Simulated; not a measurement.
Bi2Te3: single-point calculation

System: Bi2Te3 (5 atoms in the cell).
Method: DFT PBEsol, scalar-relativistic, plane waves, PAW, no spin polarisation.

The structure derives from an entry of the Crystallography Open Database.

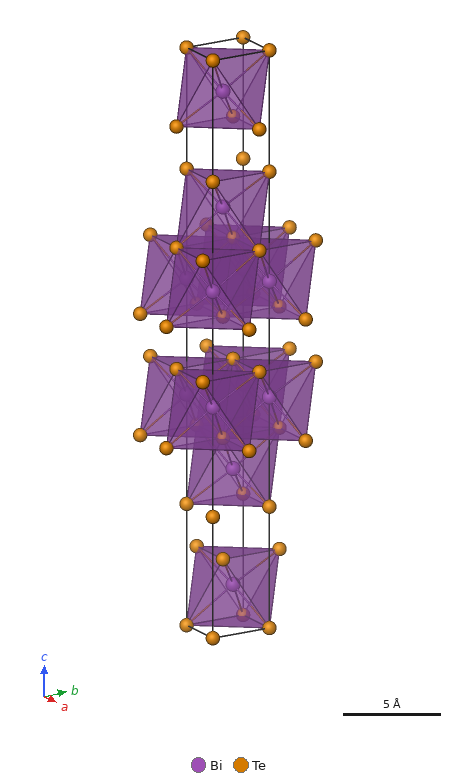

*The structure (polyhedral view of the cell 3 times as large as that of the calculation, set on its symmetry axes, seen slightly off an axis; polyhedra are completed across the faces of the cell).*

The input
```yaml
crystal:
  lattice:
    - [2.1904194028, 1.2646392319, 10.1077656638]
    - [-2.1904194028, 1.2646392319, 10.1077656638]
    - [0.0, -2.5292784637, 10.1077656638]
  atoms:
    - { symbol: Bi, position: [0.399825049, 0.399825049, 0.399825049] }
    - { symbol: Bi, position: [0.600174951, 0.600174951, 0.600174951] }
    - { symbol: Te, position: [0.0, 0.0, 0.0] }
    - { symbol: Te, position: [0.2100063516, 0.2100063516, 0.2100063516] }
    - { symbol: Te, position: [0.7899936484, 0.7899936484, 0.7899936484] }
basis:
  ecutwfc: 420
kpoints:
  mp_grid: { grid: [12, 12, 12] }
hamiltonian:
  xc: pbesol
scf:
  occupations: { method: gaussian, width: 0.03 }
output:
  forces: true
  stress: true
  eigenvalues: true
  write_density: true
  write_potential: true
  elf: true
  volumetric_format: npy
```

Launch command:
```bash
dft run input.yaml --threads 1 --pin off --max-ram 2560MiB --backend cpu --events-out ev --progress --plain --runs-dir out
```

Output
```
basis.fft_grid_basis auto: the FFT boxes are laid along the combinations [[1, -1, 0], [0, 1, 0], [0, -1, 1]] of the cell's own vectors, 4.381, 10.419 and 4.381 Å long. The dense box has 30×72×30 points. Along the cell's own vectors, as sized, it would have 72×72×72, 5.76 times as many. Of the 12 symmetry operations that the crystal satisfies within crystal.symmetry.tolerance (time reversal apart; of a slab, those that keep its plane) the dense box along the cell's own vectors carries 12, and the one as laid loses 8 of those. basis.fft_grid_basis: typed keeps the cell's own vectors: state it where this run's energies or levels are differenced outside the engine with another run's, or held beside a run that keeps those vectors. Those combinations have planes normal to reciprocal vector 3, as the cell's own vectors have. Each planar average written beside output.write_density, output.write_potential has a row for each plane of the box: 30. The volumetric files lie along those combinations, not along the cell's own vectors: a cube or XSF file states them, and fields.json those of NumPy files.
Engine: dft, aarch64-unknown-linux-gnu
Pseudopotentials: kind: paw
Pseudopotential: Bi, paw, valence charge 15, recommended cutoff 420 eV (normal), Bi.paw
Pseudopotential: Te, paw, valence charge 16, recommended cutoff 420 eV (normal), Te.paw
Functional definition: PBEsol
  exchange = pbesol_x
  correlation = pbesol_c
Crystal: 5 atoms, lattice volume = 167.997 Å³
Basis set: ecut = 420 eV, 3297 PW (Γ), FFT grids on a1−a2, a2, −a2+a3, exchange–correlation on 60×144×60 points (8 copies of the dense FFT grid, shifted against one another)
Bands: 47, of which v1, the nominal top of the filled ones, is band 39 counted from 1 (38 counted from 0)
Symmetry: 12 space group operations
Space group: R-3m (ITA 166), of the structure as read, at distance tolerance 5.5e-5 Å
k-points: 189 of 1728
Non-local potential: Bi, projectors of the file, l = 0: 2, l = 1: 2, l = 2: 2, l = 3: 2
Non-local potential: Te, projectors of the file, l = 0: 2, l = 1: 2, l = 2: 2, l = 3: 2
PAW form: soft (Blöchl's): semilocal exchange-correlation on the pseudo side does not see the compensation charge
PAW frozen core: Bi, regenerated for the run's functional, and the local potential with it (the file was generated under x = pbe(κ = 0.804, μ = 0.2195149727645171), c = pbe(β = 0.06672455060314922))
PAW frozen core: Te, regenerated for the run's functional, and the local potential with it (the file was generated under x = pbe(κ = 0.804, μ = 0.2195149727645171), c = pbe(β = 0.06672455060314922))
PAW one-centre angular grid: Bi, 590 points (default); XC on 64 Gauss nodes
PAW one-centre angular grid: Te, 590 points (default); XC on 64 Gauss nodes
Initial density: superposition of atomic densities (neutral atoms: chi_scale 0, normalization atom), corrected by the library's trained network
Initial wavefunctions: pseudopotential atomic-orbital guess
Functional: x = pbesol(κ = 0.804, μ = 0.12345679012345678), c = pbesol(β = 0.046)
SCF iter   1: F=—  HF=-45189.664349 eV  |F-HF|=—  |Δ(HF+E_count)|=         —  Δρ=2.01e-3  dr2=1.20e-2  ethr=1.77e-3  ⟨swp⟩=9.4  Hψ=39232  notcnv=0  defer=32
preconditioner: auto → Resta (q_TF=auto, 2.401 Å⁻¹)  ε∞=4.2  [insulator: Δε(μ)=0.205 eV  Ē_g=8.444 eV  σ=0.030 eV  W_gap=1.00  n_scr=42 (ndim 8)  ℏωp=15.2 eV  f_vac=0.015  D(μ)=0.00/eV (n_scr^D=0)  ε∞_Penn≈4.2]
SCF iter   2: F=—  HF=-45189.657721 eV  |F-HF|=—  |Δ(HF+E_count)|=   6.63e-3  Δρ=1.07e-3  dr2=2.07e-3  ethr=1.54e-5  ⟨swp⟩=2.1  Hψ=16103  notcnv=0  defer=337
SCF iter   3: F=—  HF=-45189.657505 eV  |F-HF|=—  |Δ(HF+E_count)|=   2.16e-4  Δρ=3.44e-4  dr2=6.78e-4  ethr=2.65e-6  ⟨swp⟩=2.0  Hψ=14017  notcnv=0  defer=337
SCF iter   4: F=—  HF=-45189.657485 eV  |F-HF|=—  |Δ(HF+E_count)|=   1.91e-5  Δρ=1.68e-4  dr2=6.62e-5  ethr=8.69e-7  ⟨swp⟩=1.8  Hψ=9154  notcnv=0  defer=337
SCF iter   5: F=—  HF=-45189.657502 eV  |F-HF|=—  |Δ(HF+E_count)|=   1.66e-5  Δρ=6.52e-5  dr2=1.51e-5  ethr=8.49e-8  ⟨swp⟩=3.0  Hψ=15937  notcnv=0  defer=337
SCF iter   6: F=—  HF=-45189.657504 eV  |F-HF|=—  |Δ(HF+E_count)|=   1.50e-6  Δρ=1.69e-5  dr2=7.68e-7  ethr=1.94e-8  ⟨swp⟩=2.2  Hψ=10883  notcnv=0  defer=337
SCF iter   7: F=-45189.657504 eV  HF=-45189.657504 eV  |F-HF|=3.88e-9  |Δ(HF+E_count)|=   4.69e-7  Δρ=4.60e-6  dr2=4.74e-8  ethr=1.28e-10  ⟨swp⟩=14.3  Hψ=77918  notcnv=0
SCF 1 converged in 7 iterations: F = -45189.657504 eV  dr2 = 4.74e-8
  greatest PAW one-centre occupation: 0.998 electrons in one spin orbital (limit 2), on the Te atom at site 4 (counted from 0), in its partial waves of l = 2
SCF converged after 7 iterations
Free energy (F): -45189.657504 eV
Harris-Foulkes:  -45189.657504 eV  (|F-HF|=3.88e-9)
Internal energy: -45189.657504 eV  (E = F + TS)
E sigma→0 (E₀):  -45189.657504 eV
Fermi energy:    9.378993 eV
--- Per-component energies (eV) ---
  E_band       = -991.762808
  E_kinetic    = 1146.231750
  E_local      = -6857.099652  (includes V_loc(G=0)·N_el)
  E_nonlocal   = 202.726404
  E_hartree    = 3416.582164
  E_xc         = -671.844216
  E_vxc        = -602.046892  (∫ρ·V_xc dr)
  E_paw        = -34772.372091  (= ΣΔE_a)
  E_vpaw       = -1714.729690  (= ΣTr[D̂ρ^β])
  E_aug_tail   = -0.001531  (compensation charges beyond the density's cutoff)
  E_ewald      = -7655.184282
  E_core_change = 1.303950  (= ΣΔE_core)
  E_smearing   = -0.000000  (= −TS)
  E_closure    = -0.000000  (closes the sum)
  Σ components = -45189.657504   (vs F -45189.657504, Δ=0.00e0)
--- Forces (eV/Å), atoms counted from 1 ---
  atom   1  Bi     0.00000000     0.00000000     0.00027159
  atom   2  Bi     0.00000000    -0.00000000    -0.00027159
  atom   3  Te     0.00000000     0.00000000    -0.00000000
  atom   4  Te     0.00000000     0.00000000     0.00137111
  atom   5  Te     0.00000000    -0.00000000    -0.00137111
  max |Σ_I F_I| component: 0.00e0 eV/Å
--- Stress (GPa, compression-positive) ---
       -0.011840       0.000000       0.000000
        0.000000      -0.011840       0.000000
        0.000000       0.000000      -0.008166
  P = ⅓ Tr σ = -0.0106 GPa (-0.106 kbar)
--- Band table (eV; the first three rows and the last of 189) ---
  k-point 0: bands = ["-27.3764", "-27.3764", "-27.3710", "-27.3710", "-27.3685", "-27.3678", "-27.3678", "-27.3671", "-27.3671", "-27.3666", "-27.2315", "-27.2263", "-27.2263", "-27.1975", "-27.1975", "-13.8470", "-13.8470", "-13.8449", "-13.8449", "-13.8369", "-13.8355", "-13.8324", "-13.8324", "-13.8308", "-13.8308", "-4.1426", "-3.4053", "-2.1724", "0.3585", "0.8461", "6.9537", "7.2022", "7.5012", "7.5012", "7.5488", "7.5488", "8.3873", "8.3873", "9.2709", "9.4871", "9.9092", "9.9092", "11.1916", "11.3976", "11.3976", "14.0702", "14.5758"]
  k-point 1: bands = ["-27.3763", "-27.3763", "-27.3710", "-27.3709", "-27.3684", "-27.3679", "-27.3679", "-27.3673", "-27.3670", "-27.3664", "-27.2315", "-27.2264", "-27.2263", "-27.1975", "-27.1974", "-13.8477", "-13.8463", "-13.8455", "-13.8443", "-13.8364", "-13.8350", "-13.8327", "-13.8323", "-13.8311", "-13.8306", "-4.0809", "-3.3525", "-2.1285", "0.3065", "0.7902", "6.5061", "6.6790", "7.1656", "7.6063", "7.7566", "7.8204", "8.1787", "8.1817", "8.6782", "10.0664", "10.2469", "10.5966", "11.1297", "11.3364", "11.3420", "13.9358", "14.2114"]
  k-point 2: bands = ["-27.3763", "-27.3761", "-27.3711", "-27.3706", "-27.3684", "-27.3681", "-27.3681", "-27.3674", "-27.3667", "-27.3660", "-27.2314", "-27.2264", "-27.2264", "-27.1974", "-27.1972", "-13.8498", "-13.8474", "-13.8448", "-13.8428", "-13.8355", "-13.8340", "-13.8329", "-13.8315", "-13.8314", "-13.8298", "-3.8972", "-3.1985", "-2.0018", "0.1269", "0.6259", "5.9664", "6.0238", "6.6709", "6.8012", "7.4659", "7.8125", "8.1838", "8.2994", "8.7390", "10.4389", "10.6007", "10.7779", "11.2742", "11.3209", "12.1912", "13.3425", "14.2100"]
  k-point 188: bands = ["-27.3764", "-27.3764", "-27.3710", "-27.3710", "-27.3685", "-27.3678", "-27.3678", "-27.3671", "-27.3671", "-27.3666", "-27.2315", "-27.2263", "-27.2263", "-27.1975", "-27.1975", "-13.8470", "-13.8470", "-13.8449", "-13.8449", "-13.8368", "-13.8356", "-13.8325", "-13.8325", "-13.8308", "-13.8308", "-4.0003", "-3.7112", "-1.6874", "-0.4993", "1.4676", "6.4644", "7.3917", "7.3917", "7.6889", "7.8267", "7.8267", "8.1005", "8.1005", "8.8329", "10.0481", "10.3937", "10.3937", "10.9287", "10.9287", "10.9441", "13.9266", "14.7823"]
```

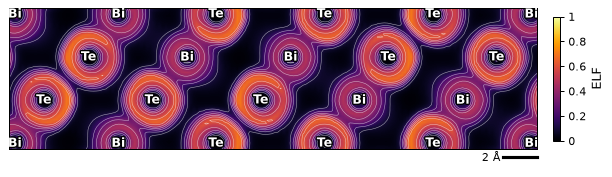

*ELF on the (110) plane of the conventional cell.*

The section cuts through Bi and Te sites. Bi–Te (3.06 Å): the ELF peaks at about 0.65 in the valence shell of Te, 1.3 Å from its nucleus, and drops to about 0.35 between the two atoms. Bi–Te (3.23 Å): the ELF peaks at about 0.65 in the valence shell of Te, 1.3 Å from its nucleus, and drops to about 0.30 between the two atoms. The strong features right at Bi lie inside the PAW spheres (semicore, d or f shells) and say nothing about bonding. The fields are those of the smooth PAW valence density.

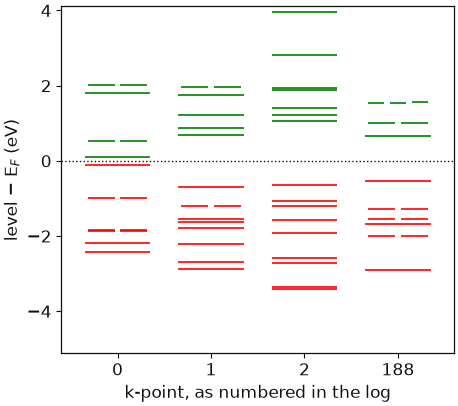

*Kohn–Sham levels near the Fermi level (dotted) at the few k-points that the log prints; levels within 0.02 eV of each other stand side by side.*

Among these points the highest filled and lowest empty levels are 0.22 eV apart, which is the gap on the mesh.

Summary

```tsv
quantity	value
outcome	converged
space group (tolerance 0.01 Å)	R-3m (166)
electrons treated	78
free energy	−45189.6575 eV
Fermi energy	9.379 eV
gap on the k-point mesh	0.22 eV
pressure	−0.01 GPa
largest force (length of the vector)	0.001 eV/Å
hardware	1 thread of Arm Neoverse V1, 24 GiB of memory available, shared host
wall time	2.2 min
peak memory	1.1 GiB
```

Remarks

Spin–orbit coupling is left out, which matters for Bi.
